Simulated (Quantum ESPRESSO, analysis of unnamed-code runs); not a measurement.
# Vibrations at H_O in VInO4 (Cmcm) from displaced atoms (Quantum ESPRESSO), part 2 of 2

Aim: the highest vibrational modes at H_O in VInO4 (Cmcm), charge 0, from forces under small displacements. Model: a cell of 48 host atoms with 1 O taken out and 1 H put in.

Quantum ESPRESSO 7.5; Quantum ESPRESSO plane-wave DFT, PBEsol, GBRV 1.5 PBEsol potentials; relaxation and finite-displacement force constants of a defect supercell.

So far: The starting structure; Relaxation.

## Step 3: Displaced atoms

Level of this step: Quantum ESPRESSO plane-wave DFT, PBEsol, GBRV 1.5 PBEsol potentials; single point of a defect supercell with one atom displaced (Quantum ESPRESSO).

Forces at +u and −u give one row of force constants by a central difference; the threshold is tighter, since small differences of forces are read.

3 atoms, the light atom and those nearest to it (V5, In16 and H29) are moved by ±0.015 Å along x, y and z, one at a time: 18 runs. The first:

pw.in reads:

```
&CONTROL
  calculation = 'scf'
  prefix = 'pwscf'
  outdir = './tmp'
  pseudo_dir = './pseudo'
  tprnfor = .true.
  disk_io = 'low'
/
&SYSTEM
  ibrav = 0
  A = 10.78382061
  nat = 48
  ntyp = 4
  ecutwfc = 45
  ecutrho = 360
  nbnd = 206
  occupations = 'smearing'
  smearing = 'fd'
  degauss = 0.00073499
  nspin = 2
  starting_magnetization(1) = 0.0385
  starting_magnetization(2) = 0.0385
  starting_magnetization(3) = 0.0833
  starting_magnetization(4) = 0.5
  tot_magnetization = 1
  nosym = .true.
/
&ELECTRONS
  conv_thr = 1d-09
  electron_maxstep = 100
  mixing_beta = 0.3
  startingpot = 'file'
  startingwfc = 'file'
/
ATOMIC_SPECIES
V     50.9415 v_pbesol_v1.4.uspp.F.UPF
In   114.8180 in_pbesol_v1.4.uspp.F.UPF
O     15.9990 o_pbesol_v1.2.uspp.F.UPF
H      1.0080 h_pbesol_v1.4.uspp.F.UPF
CELL_PARAMETERS alat
   0.0000000000    0.7891408834    0.6142122314
   0.5315863261    0.0000000000    0.6142122314
   0.5315863261    0.7891408834    0.0000000000
ATOMIC_POSITIONS alat
V      0.5315320268    0.2865304636    0.7685157926
V      0.7975622597    0.6784514459    0.7665899238
[... 2 atom lines left out ...]
V      0.5329665608    0.5047215937    0.4554997362
[... 10 atom lines left out ...]
In     0.5315826859    0.7846053541    0.6107974672
[... 1 atom line left out ...]
O      0.5314370475    0.6030835515    0.3389609400
[... 10 atom lines left out ...]
H      0.5316291729    0.6063467885    0.5826958922
[... 4 atom lines left out ...]
O      0.6700858530    0.4140046319    0.4648286762
[... 10 atom lines left out ...]
O      0.3930356898    0.4140220446    0.4648751002
[... 2 atom lines left out ...]
O      0.9273169385    1.2022189677    1.0756233310
K_POINTS gamma
```

Launch:

```sh
$ OMP_NUM_THREADS=1 mpirun -n 4 pw.x -in pw.in > pw.out
```

Log:

```text
[shortened: banners, details of potentials and solvers, and blank lines are left out]
[banner, memory and clock lines left out]
     gamma-point specific algorithms are used
     one sub-group per band group will be used
     bravais-lattice index     =            0
     lattice parameter (alat)  =      20.3785  a.u.
     unit-cell volume          =    4361.0530 (a.u.)^3
     number of atoms/cell      =           48
     number of atomic types    =            4
     number of electrons       =       395.00 (up: 198.00, down: 197.00)
     number of Kohn-Sham states=          206
     kinetic-energy cutoff     =      45.0000  Ry
     charge density cutoff     =     360.0000  Ry
     scf convergence threshold =      1.0E-09
     mixing beta               =       0.3000
     number of iterations used =            8  plain     mixing
     Exchange-correlation= SLA  PW   PSX  PSC
                           (   1   4  10   8   0   0   0)
     crystal axes: (cart. coord. in units of alat)
[...]
total energy              =   -3228.10198605 Ry
     estimated scf accuracy    <       0.13471758 Ry
     total magnetization       =     1.00 Bohr mag/cell
[...]
iteration # 19     ecut=    45.00 Ry     beta= 0.30
[...]
k = 0.0000 0.0000 0.0000 ( 11114 PWs)   bands (ev):
   -58.0340 -58.0252 -58.0196 -58.0195 -58.0133 -58.0013 -57.9649 -57.6090
[...]
k = 0.0000 0.0000 0.0000 ( 11114 PWs)   bands (ev):
   -58.0292 -58.0142 -58.0080 -58.0078 -58.0075 -57.9963 -57.9445 -56.7255
[...]
the spin up/dw Fermi energies are     8.2082    7.0008 ev
!    total energy              =   -3228.11200804 Ry
     estimated scf accuracy    <          1.2E-10 Ry
[...]
total magnetization       =     1.00 Bohr mag/cell
     absolute magnetization    =     1.21 Bohr mag/cell
     convergence has been achieved in  19 iterations
     Forces acting on atoms (cartesian axes, Ry/au):
     atom    1 type  1   force =    -0.00036104   -0.00008506   -0.00010529
[...]
Total force =     0.018587     Total SCF correction =     0.000029
```

Force on H29 when it is itself moved (eV/Å):

```
move       Fx       Fy       Fz
  −x   0.0099  -0.0050  -0.0013
  +x  -0.0103  -0.0050  -0.0014
  −y  -0.0002   0.0895   0.0458
  +y  -0.0002  -0.1020  -0.0464
  −z  -0.0002   0.0428   0.0763
  +z  -0.0002  -0.0495  -0.0758
```

## Step 4: The modes

The force constants among the moved atoms are symmetrised, corrected on the diagonal by the sum over all atoms, weighted by the masses and diagonalised.

Frequencies (cm⁻¹): 147, 160, 203, 265, 366, 427, 516, 842, 1556.

The highest, neighbours within 1.3 cm⁻¹ together:

```
mode (cm⁻¹)  modes  mostly on  share
       1556      1        H29   0.99
        842      1        H29   0.98
        516      1         V5   0.99
        427      1        H29   1.00
        366      1         V5   1.00
        265      1         V5   0.96
        203      1       In16   1.00
        160      1       In16   1.00
```

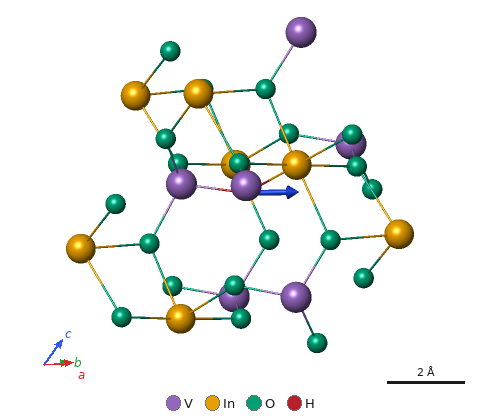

Displacements in the mode at 1556 cm⁻¹; arrows are exaggerated. H lies hidden behind other atoms in this view.

With one mass changed (modes that lie mostly on that atom and can be followed):

```
atom  new mass (u)  mode (cm⁻¹)  with the new mass (cm⁻¹)  old over new
 H29         2.014         1556                      1108         1.405
 H29         2.014          842                       608         1.386
 H29         2.014          427                       302         1.414
```

## Step 5: What came out

| Property | Result |
| --- | --- |
| atoms displaced | 3 |
| highest modes | 1556, 842, 516, 427 cm⁻¹ |
| highest mode lies on | H29, share 0.99 |

In words: The highest mode lies at 1556 cm⁻¹, with a share of 0.99 on H29. In the relaxed cell the nearest neighbours of H29 are V5 at 1.76 Å, In16 at 1.95 Å and O18 at 2.63 Å. Whether the electrons beyond those of H⁺ bind to the hydrogen or fill the cell's lowest conduction state wasn't tested here. A mass of 2.01 u on H29 moves the 1556 cm⁻¹ mode to 1108 cm⁻¹, a ratio of 1.405 against 1.414 for the atom alone on a fixed wall. The host's spectrum isn't part of this session; modes inside it are discrete here only because the other atoms are held. Limits: harmonic modes at zero temperature, one cell at the zone centre, and PBEsol's own bond lengths, which move frequencies by a few per cent; hydrogen in a bridge or a short hydrogen bond is strongly anharmonic, and modes on the outer displaced atoms depend on the cut.

[Logs are printed without paths, hosts, clocks, repeated set-up lines and the standing remarks that a program may print on its own settings, such as how far it seeks lower states.]

[Hosts, paths, dates, database ids (printed as entryN), source tags and the programs' standing remarks are cut or masked in the printed files.]
